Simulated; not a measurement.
# CHAlP+ (quintet): one geometry, many settings

Aim: run CHAlP+ (quintet) at one geometry under a spread of methods and options, and see what each costs and gives.

The runs use an electronic-structure code, Gaussian basis; the settings change from run to run.

26 further runs of the same task are left out: 13 that didn't finish, 13 set aside as unsound or not needed.

### Step 1. The system

The geometry is a PBE0/def2-TZVP stationary point (not a proven minimum) of the parent state, kept for this charge and spin.

4 atoms, charge 1, spin multiplicity 5.

Atoms are counted from 1 here; the program's logs count them from 0.

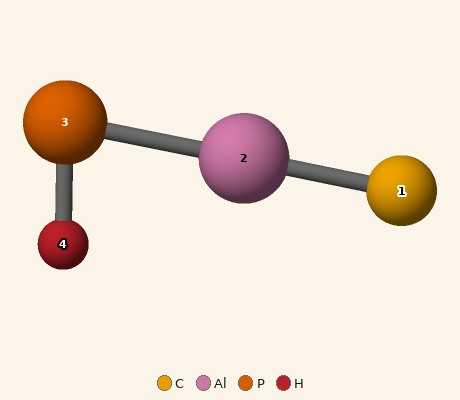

The geometry (carbon amber, aluminium pink, phosphorus orange, hydrogen red); atoms are numbered from 1 in the order of the file.

### Step 2. NEVPT2(4,6)/6-31G

File in.yaml:

```yaml
crystal:
  periodic: [false, false, false]
  atoms:
    - {symbol: C, position_ang: [0.000000, 0.039970, 2.541179]}
    - {symbol: Al, position_ang: [0.000000, -0.007874, 0.644798]}
    - {symbol: P, position_ang: [0.000000, -0.053217, -1.505512]}
    - {symbol: H, position_ang: [0.000000, 1.369829, -1.277445]}
basis:
  gaussian: {orbitals: 6-31G, fitting: {mean_field: def2-universal-jkfit}}
total_charge: 1
magnetization: {spin_polarized: false, initial_magnetization: 4}
correlation: {method: sc_nevpt2, electrons: all, active_space: {window: {electrons: 4, orbitals: 6}, states: [{multiplicity: 5, weights: [1, 0.5, 1, 1]}], root: 3}}
```

On the command line:

```bash
dft run in.yaml --threads 1 --pin off --events-out ev --progress --plain --max-ram 2393MiB
```

Log:

```text
Functional definition: HF
  name "HF"
  cite "Fock, Z. Phys. 61, 126 (1930) doi:10.1007/BF01340294"
  parent pbe
  exchange = exact_x
  correlation = 0
349 factors; integrals over basis functions are off by at most 8.9e-2 eV
mean field evaluation 1: about -16885.1046 eV, gradient 1.1e1 eV
mean field evaluation 2: about -16886.4602 eV, gradient 5.8e0 eV
mean field evaluation 4: about -16887.1324 eV, gradient 1.7e0 eV
mean field evaluation 8: about -16887.1859 eV, gradient 2.6e-6 eV
mean field -16887.18589546 eV, -620.5926351125 hartree, gradient 2.6e-6 eV, S^2 6.000000; 1 other end points of the search recorded, 0 dependent functions left out
reference -16887.18589546 eV, -620.5926351125 hartree; 19, 15 occupied and 18, 22 virtual orbitals, 349 factors
state -16886.69383222 eV, -620.5745521220 hartree
state -16882.04962851 eV, -620.4038807836 hartree
state -16882.03995164 eV, -620.4035251650 hartree
state -16881.55464892 eV, -620.3856906191 hartree
state -16886.69383222 eV, -620.5745521220 hartree; corrected -16890.06095853 eV, -620.6982917315 hartree
state -16882.04962851 eV, -620.4038807836 hartree; corrected -16885.22996182 eV, -620.5207558768 hartree
state -16882.03995164 eV, -620.4035251650 hartree; corrected -16884.96592813 eV, -620.5110528178 hartree
state -16881.55464892 eV, -620.3856906191 hartree; corrected -16884.25334646 eV, -620.4848659243 hartree
Total energy: -16884.25334646 eV, -620.4848659243 hartree
```

Run time: 1.8 s. Hardware: 1 thread of Arm Neoverse V1, shared host.

From the report: 9 determinants; active occupations (of the averaged states) 1.00, 0.99, 0.84, 0.44, 0.42, 0.30.

### Step 3. CCSD on UHF/def2-SVP

File in.yaml:

```yaml
crystal:
  periodic: [false, false, false]
  atoms:
    - {symbol: C, position_ang: [0.000000, 0.039970, 2.541179]}
    - {symbol: Al, position_ang: [0.000000, -0.007874, 0.644798]}
    - {symbol: P, position_ang: [0.000000, -0.053217, -1.505512]}
    - {symbol: H, position_ang: [0.000000, 1.369829, -1.277445]}
basis:
  gaussian: {orbitals: def2-SVP}
total_charge: 1
magnetization: {spin_polarized: true, initial_magnetization: 4}
correlation: {method: ccsd, electrons: outside_noble_gas}
```

Launched as before.

Log:

```text
Functional definition: HF
  name "HF"
  cite "Fock, Z. Phys. 61, 126 (1930) doi:10.1007/BF01340294"
  parent pbe
  exchange = exact_x
  correlation = 0
513 factors; integrals over basis functions are off by at most 1.3e-3 eV
mean field evaluation 1: about -16881.8399 eV, gradient 1.1e1 eV
mean field evaluation 2: about -16881.8463 eV, gradient 1.1e1 eV
mean field evaluation 4: about -16883.7987 eV, gradient 2.8e0 eV
mean field evaluation 8: about -16884.0825 eV, gradient 2.6e-1 eV
mean field evaluation 16: about -16884.0016 eV, gradient 1.3e0 eV
mean field evaluation 32: about -16881.9384 eV, gradient 2.0e-2 eV
mean field evaluation 64: about -16878.5715 eV, gradient 9.9e-2 eV
mean field evaluation 96: about -16881.9380 eV, gradient 5.9e-2 eV
mean field -16884.08529117 eV, -620.4786900065 hartree, gradient 6.8e-6 eV, S^2 6.013275; 2 other end points of the search recorded, 0 dependent functions left out
determinant -16884.08529117 eV, -620.4786900065 hartree, with singles and doubles -16890.21015667 eV, -620.7037746622 hartree
determinant -16881.93838464 eV, -620.3997926467 hartree, with singles and doubles -16888.05188853 eV, -620.6244597708 hartree
11 core orbitals not correlated: weight in the atoms' cores, before any rotation towards them, 1.000 or more for the frozen orbitals, at most 0.000 for the correlated occupied ones
reference -16884.08529117 eV, -620.4786900065 hartree; 8, 4 occupied and 36, 40 virtual orbitals, 513 factors
second order -5.03873803 eV of doubles, -0.00000000 eV of singles
cycle   1  -6.12553886 eV  change   -6.7e-4 eV  update   1.3e-3
cycle   2  -6.12604730 eV  change   -5.1e-4 eV  update   9.8e-4
cycle   3  -6.12621642 eV  change   -1.7e-4 eV  update   4.9e-4
cycle   4  -6.12626162 eV  change   -4.5e-5 eV  update   2.0e-4
cycle   5  -6.12648938 eV  change   -2.3e-4 eV  update   6.2e-5
cycle   6  -6.12661282 eV  change   -1.2e-4 eV  update   2.7e-5
cycle   7  -6.12659619 eV  change    1.7e-5 eV  update   1.1e-5
cycle   8  -6.12658852 eV  change    7.7e-6 eV  update   4.1e-6
Total energy: -16890.21187969 eV, -620.7038379817 hartree
```

Wall time 2.8 s (1 thread of Arm Neoverse V1, shared host).

From the report: ⟨S²⟩ of the determinant 6.013 (pure quintet: 6.00); correlation -6.1266 eV; T1 0.025; largest double amplitude 0.05.

### Step 4. BCCD(T) on ROHF/cc-pVDZ

in.yaml: that of step 3 with these lines changed.

```diff
@@ -8,5 +8,8 @@
 basis:
-  gaussian: {orbitals: def2-SVP}
+  gaussian: {orbitals: cc-pVDZ}
 total_charge: 1
-magnetization: {spin_polarized: true, initial_magnetization: 4}
-correlation: {method: ccsd, electrons: outside_noble_gas}
+magnetization: {spin_polarized: false, initial_magnetization: 4}
+hamiltonian: {pseudopotentials: {relativity: none}}
+correlation: {method: bccd_t, electrons: valence}
+scf: {lower_state_search: light}
+output: {forces: true}
```

Same command.

Log:

```text
Functional definition: HF
  name "HF"
  cite "Fock, Z. Phys. 61, 126 (1930) doi:10.1007/BF01340294"
  parent pbe
  exchange = exact_x
  correlation = 0
552 factors; integrals over basis functions are off by at most 1.2e-3 eV
mean field evaluation 1: about -16888.0102 eV, gradient 1.1e1 eV
mean field evaluation 2: about -16888.0150 eV, gradient 1.1e1 eV
mean field evaluation 4: about -16889.7942 eV, gradient 3.6e0 eV
mean field evaluation 8: about -16890.0397 eV, gradient 1.5e-1 eV
mean field evaluation 16: about -16889.7888 eV, gradient 3.6e0 eV
mean field evaluation 32: about -16887.7657 eV, gradient 5.6e-2 eV
mean field evaluation 64: about -16887.7246 eV, gradient 1.2e0 eV
mean field -16890.03998186 eV, -620.6975208532 hartree, gradient 1.2e-6 eV, S^2 6.000000; 2 other end points of the search recorded, 0 dependent functions left out
mean field evaluation 96: about -16890.1768 eV, gradient 2.6e-4 eV
determinant -16890.03998186 eV, -620.6975208532 hartree, with singles and doubles -16896.41555004 eV, -620.9318186623 hartree
determinant -16887.76590116 eV, -620.6139499287 hartree, with singles and doubles -16894.19760436 eV, -620.8503106618 hartree
11 core orbitals not correlated: weight in the atoms' cores, before any rotation towards them, 1.000 or more for the frozen orbitals, at most 0.000 for the correlated occupied ones
reference -16890.03998186 eV, -620.6975208532 hartree; 8, 4 occupied and 36, 40 virtual orbitals, 552 factors
second order -5.17628926 eV of doubles, -0.08562479 eV of singles
cycle   1  -6.37311543 eV  change    2.5e-3 eV  update   7.9e-3
cycle   2  -6.37130964 eV  change    1.8e-3 eV  update   2.8e-3
cycle   3  -6.37005812 eV  change    1.3e-3 eV  update   1.9e-3
cycle   4  -6.37048922 eV  change   -4.3e-4 eV  update   9.7e-4
cycle   5  -6.37098799 eV  change   -5.0e-4 eV  update   4.0e-4
cycle   6  -6.37103872 eV  change   -5.1e-5 eV  update   1.5e-4
cycle   7  -6.37106959 eV  change   -3.1e-5 eV  update   6.5e-5
cycle   8  -6.37106744 eV  change    2.1e-6 eV  update   2.9e-5
cycle   9  -6.37105533 eV  change    1.2e-5 eV  update   1.2e-5
cycle  10  -6.37105166 eV  change    3.7e-6 eV  update   4.5e-6
cycle  11  -6.37105195 eV  change   -2.9e-7 eV  update   1.7e-6
cycle  12  -6.37105217 eV  change   -2.2e-7 eV  update   8.1e-7
perturbative correction -0.22223882 eV, -0.0081671261 hartree
the calculation of the forces begins
Total energy: -16896.63327285 eV, -620.9398198280 hartree
Atom 0 at     0.000000     0.039970     2.541179 Å, force    -0.000000     0.001766     0.041781 eV/Å
Atom 1 at     0.000000    -0.007874     0.644798 Å, force    -0.000000    -0.072081     2.615181 eV/Å
Atom 2 at     0.000000    -0.053217    -1.505512 Å, force    -0.000000    -0.200212    -2.510356 eV/Å
Atom 3 at     0.000000     1.369829    -1.277445 Å, force    -0.000000     0.270527    -0.146605 eV/Å
Dipole moment:    -0.000000     0.078410     0.116843 e Å
```

Wall time 9.5 s (1 thread of Arm Neoverse V1, shared host); peak memory 0.25 GiB.

From the report: correlation -6.5933 eV; largest double amplitude 0.05.

### Step 5. CASCI(4,7)/6-31G

File in.yaml:

```yaml
crystal:
  periodic: [false, false, false]
  atoms:
    - {symbol: C, position_ang: [0.000000, 0.039970, 2.541179]}
    - {symbol: Al, position_ang: [0.000000, -0.007874, 0.644798]}
    - {symbol: P, position_ang: [0.000000, -0.053217, -1.505512]}
    - {symbol: H, position_ang: [0.000000, 1.369829, -1.277445]}
basis:
  gaussian: {orbitals: 6-31G}
total_charge: 1
magnetization: {spin_polarized: false, initial_magnetization: 4}
correlation: {active_space: {window: {electrons: 4, orbitals: 7}, fixed_orbitals: true}}
accuracy: high
scf: {lower_state_search: off}
```

Same command.

Log:

```text
Functional definition: HF
  name "HF"
  cite "Fock, Z. Phys. 61, 126 (1930) doi:10.1007/BF01340294"
  parent pbe
  exchange = exact_x
  correlation = 0
these checks for a lower state are left out or cut short: stability, starts, cluster_reference, orbital_swaps, neighbouring_geometries, increment
815 factors; integrals over basis functions are off by at most 3.7e-9 eV
mean field evaluation 1: about -16885.0961 eV, gradient 1.1e1 eV
mean field evaluation 2: about -16885.1034 eV, gradient 1.1e1 eV
mean field evaluation 4: about -16886.9464 eV, gradient 3.8e0 eV
mean field evaluation 8: about -16887.1856 eV, gradient 2.7e-1 eV
mean field -16887.18662891 eV, -620.5926620663 hartree, gradient 2.6e-8 eV, S^2 6.000000; 0 other end points of the search recorded, 0 dependent functions left out
reference -16887.18662891 eV, -620.5926620663 hartree; 19, 15 occupied and 18, 22 virtual orbitals, 815 factors
state -16887.22149983 eV, -620.5939435491 hartree
Total energy: -16887.22149983 eV, -620.5939435491 hartree
Checks for a lower state left out: stability, starts, cluster_reference, orbital_swaps, neighbouring_geometries, increment
```

Wall time 0.57 s (1 thread of Arm Neoverse V1, shared host).

From the report: 19 determinants; active occupations 1.00, 1.00, 1.00, 1.00, 0.00, 0.00, 0.00.

### Step 6. BCCD(T) on UHF/cc-pVDZ

File in.yaml:

```yaml
crystal:
  periodic: [false, false, false]
  atoms:
    - {symbol: C, position_ang: [0.000000, 0.039970, 2.541179]}
    - {symbol: Al, position_ang: [0.000000, -0.007874, 0.644798]}
    - {symbol: P, position_ang: [0.000000, -0.053217, -1.505512]}
    - {symbol: H, position_ang: [0.000000, 1.369829, -1.277445]}
basis:
  gaussian: {orbitals: cc-pVDZ}
total_charge: 1
magnetization: {spin_polarized: true, initial_magnetization: 4}
correlation: {method: bccd_t, electrons: valence}
scf: {lower_state_search: full}
output: {forces: true}
```

Same command.

Log:

```text
Functional definition: HF
  name "HF"
  cite "Fock, Z. Phys. 61, 126 (1930) doi:10.1007/BF01340294"
  parent pbe
  exchange = exact_x
  correlation = 0
552 factors; integrals over basis functions are off by at most 1.2e-3 eV
mean field evaluation 1: about -16888.1096 eV, gradient 1.1e1 eV
mean field evaluation 2: about -16888.1146 eV, gradient 1.1e1 eV
mean field evaluation 4: about -16889.9125 eV, gradient 2.6e0 eV
mean field evaluation 8: about -16890.1741 eV, gradient 2.5e-1 eV
mean field evaluation 16: about -16890.0949 eV, gradient 1.3e0 eV
mean field evaluation 32: about -16830.9014 eV, gradient 1.2e2 eV
mean field evaluation 64: about -16890.1768 eV, gradient 2.6e-6 eV
mean field evaluation 96: about -16878.6529 eV, gradient 9.3e-1 eV
mean field evaluation 128: about -16870.9199 eV, gradient 2.4e1 eV
mean field evaluation 160: about -16885.2337 eV, gradient 8.3e-2 eV
mean field evaluation 192: about -16883.4497 eV, gradient 8.6e0 eV
mean field evaluation 224: about -16887.4247 eV, gradient 4.5e0 eV
mean field -16890.17677741 eV, -620.7025479968 hartree, gradient 5.3e-6 eV, S^2 6.013880; 9 other end points of the search recorded, 0 dependent functions left out
determinant -16890.17677741 eV, -620.7025479968 hartree, with singles and doubles -16896.41993346 eV, -620.9319797499 hartree
determinant -16887.95190921 eV, -620.6207855987 hartree, with singles and doubles -16894.20492620 eV, -620.8505797346 hartree
11 core orbitals not correlated: weight in the atoms' cores, before any rotation towards them, 1.000 or more for the frozen orbitals, at most 0.000 for the correlated occupied ones
reference -16890.17677741 eV, -620.7025479968 hartree; 8, 4 occupied and 36, 40 virtual orbitals, 552 factors
second order -5.10985131 eV of doubles, -0.00000000 eV of singles
cycle   1  -6.23682117 eV  change    6.3e-3 eV  update   7.8e-3
cycle   2  -6.23511756 eV  change    1.7e-3 eV  update   2.7e-3
cycle   3  -6.23418962 eV  change    9.3e-4 eV  update   1.8e-3
cycle   4  -6.23477780 eV  change   -5.9e-4 eV  update   9.3e-4
cycle   5  -6.23528832 eV  change   -5.1e-4 eV  update   3.8e-4
cycle   6  -6.23529748 eV  change   -9.2e-6 eV  update   1.5e-4
cycle   7  -6.23530763 eV  change   -1.0e-5 eV  update   6.7e-5
cycle   8  -6.23530363 eV  change    4.0e-6 eV  update   3.1e-5
cycle   9  -6.23529154 eV  change    1.2e-5 eV  update   1.2e-5
cycle  10  -6.23528822 eV  change    3.3e-6 eV  update   4.3e-6
cycle  11  -6.23528872 eV  change   -5.0e-7 eV  update   1.6e-6
cycle  12  -6.23528910 eV  change   -3.8e-7 eV  update   7.7e-7
perturbative correction -0.22222867 eV, -0.0081667530 hartree
the calculation of the forces begins
Total energy: -16896.63429518 eV, -620.9398573979 hartree
Atom 0 at     0.000000     0.039970     2.541179 Å, force     0.000000     0.001755     0.041433 eV/Å
Atom 1 at     0.000000    -0.007874     0.644798 Å, force     0.000000    -0.072063     2.615510 eV/Å
Atom 2 at     0.000000    -0.053217    -1.505512 Å, force     0.000000    -0.200202    -2.510343 eV/Å
Atom 3 at     0.000000     1.369829    -1.277445 Å, force    -0.000000     0.270510    -0.146600 eV/Å
Dipole moment:    -0.000000     0.078408     0.116730 e Å
```

It took 12 s on 1 thread of Arm Neoverse V1, shared host; peak memory 0.25 GiB.

From the report: ⟨S²⟩ of the determinant 6.014 (pure quintet: 6.00); correlation -6.4575 eV; largest double amplitude 0.05.

### Step 7. BCCD on UHF/cc-pVDZ

in.yaml: that of step 6 with these lines changed.

```diff
@@ -11,4 +11,3 @@
 magnetization: {spin_polarized: true, initial_magnetization: 4}
-correlation: {method: bccd_t, electrons: valence}
-scf: {lower_state_search: full}
-output: {forces: true}
+correlation: {method: bccd, electrons: outside_noble_gas}
+scf: {lower_state_search: off}
```

Launched as before.

Log:

```text
Functional definition: HF
  name "HF"
  cite "Fock, Z. Phys. 61, 126 (1930) doi:10.1007/BF01340294"
  parent pbe
  exchange = exact_x
  correlation = 0
these checks for a lower state are left out or cut short: stability, starts, cluster_reference, orbital_swaps, neighbouring_geometries, increment
552 factors; integrals over basis functions are off by at most 1.2e-3 eV
mean field evaluation 1: about -16888.1096 eV, gradient 1.1e1 eV
mean field evaluation 2: about -16888.1146 eV, gradient 1.1e1 eV
mean field evaluation 4: about -16889.9125 eV, gradient 2.6e0 eV
mean field evaluation 8: about -16890.1741 eV, gradient 2.5e-1 eV
mean field -16890.17677741 eV, -620.7025479968 hartree, gradient 5.3e-6 eV, S^2 6.013880; 0 other end points of the search recorded, 0 dependent functions left out
11 core orbitals not correlated: weight in the atoms' cores, before any rotation towards them, 1.000 or more for the frozen orbitals, at most 0.000 for the correlated occupied ones
reference -16890.17677741 eV, -620.7025479968 hartree; 8, 4 occupied and 36, 40 virtual orbitals, 552 factors
second order -5.10985131 eV of doubles, -0.00000000 eV of singles
cycle   1  -5.91779028 eV  change   -8.1e-1 eV  update   7.8e-2
cycle   2  -6.19740956 eV  change   -2.8e-1 eV  update   3.4e-2
cycle   3  -6.24017247 eV  change   -4.3e-2 eV  update   1.8e-2
cycle   4  -6.23594039 eV  change    4.2e-3 eV  update   9.4e-3
cycle   5  -6.23446010 eV  change    1.5e-3 eV  update   4.1e-3
cycle   6  -6.23487703 eV  change   -4.2e-4 eV  update   1.7e-3
cycle   7  -6.23526509 eV  change   -3.9e-4 eV  update   8.9e-4
cycle   8  -6.23546175 eV  change   -2.0e-4 eV  update   3.7e-4
cycle   9  -6.23531073 eV  change    1.5e-4 eV  update   1.6e-4
cycle  10  -6.23528418 eV  change    2.7e-5 eV  update   5.9e-5
cycle  11  -6.23529796 eV  change   -1.4e-5 eV  update   2.8e-5
cycle  12  -6.23529424 eV  change    3.7e-6 eV  update   1.1e-5
Total energy: -16896.41207165 eV, -620.9316908337 hartree
Checks for a lower state left out: stability, starts, cluster_reference, orbital_swaps, neighbouring_geometries, increment
```

Run time: 1.5 s. Hardware: 1 thread of Arm Neoverse V1, shared host.

From the report: ⟨S²⟩ of the determinant 6.014 (pure quintet: 6.00); correlation -6.2353 eV; largest double amplitude 0.05.

### Step 8. NEVPT4(SD)(10,8)/6-31G

File in.yaml:

```yaml
crystal:
  periodic: [false, false, false]
  atoms:
    - {symbol: C, position_ang: [0.000000, 0.039970, 2.541179]}
    - {symbol: Al, position_ang: [0.000000, -0.007874, 0.644798]}
    - {symbol: P, position_ang: [0.000000, -0.053217, -1.505512]}
    - {symbol: H, position_ang: [0.000000, 1.369829, -1.277445]}
basis:
  gaussian: {orbitals: 6-31G}
total_charge: 1
magnetization: {spin_polarized: false, initial_magnetization: 4}
correlation: {method: fic_nevpt4_sd, electrons: valence, active_space: {window: {electrons: 10, orbitals: 8}, states: [{multiplicity: 5, weights: [1, 1, 0.5, 1]}, {multiplicity: 7, weights: [1]}]}}
```

Same command.

Log:

```text
Functional definition: HF
  name "HF"
  cite "Fock, Z. Phys. 61, 126 (1930) doi:10.1007/BF01340294"
  parent pbe
  exchange = exact_x
  correlation = 0
767 factors; integrals over basis functions are off by at most 2.0e-7 eV
mean field evaluation 1: about -16885.0972 eV, gradient 1.1e1 eV
mean field evaluation 2: about -16885.1036 eV, gradient 1.1e1 eV
mean field evaluation 4: about -16886.9465 eV, gradient 3.8e0 eV
mean field evaluation 8: about -16887.1856 eV, gradient 2.7e-1 eV
mean field evaluation 16: about -16887.1866 eV, gradient 5.7e-6 eV
mean field -16887.18662886 eV, -620.5926620644 hartree, gradient 5.7e-6 eV, S^2 6.000000; 1 other end points of the search recorded, 0 dependent functions left out
reference -16887.18662886 eV, -620.5926620644 hartree; 19, 15 occupied and 18, 22 virtual orbitals, 767 factors
state -16887.40065848 eV, -620.6005275080 hartree
state -16885.12405055 eV, -620.5168637097 hartree
state -16883.06651551 eV, -620.4412506915 hartree
state -16882.99971885 eV, -620.4387959596 hartree
state -16887.40065848 eV, -620.6005275080 hartree; corrected -16890.51528458 eV, -620.7149879060 hartree
state -16885.12405055 eV, -620.5168637097 hartree; corrected -16888.48670990 eV, -620.6404391613 hartree
state -16883.06651551 eV, -620.4412506915 hartree; corrected -16886.62058472 eV, -620.5718603258 hartree
state -16882.99971885 eV, -620.4387959596 hartree; corrected -16886.50912180 eV, -620.5677641393 hartree
state -16882.40867786 eV, -620.4170756039 hartree
state -16882.40867786 eV, -620.4170756039 hartree; corrected -16885.65241457 eV, -620.5362807292 hartree
Total energy: -16887.66084960 eV, -620.6100893553 hartree
```

Run time: 6.5 s. Hardware: 1 thread of Arm Neoverse V1, shared host.

From the report: 216 determinants; active occupations (of the averaged states) 2.00, 1.78, 1.44, 1.43, 1.02, 1.00, 1.00, 0.33.

[end of part 1 of 2]
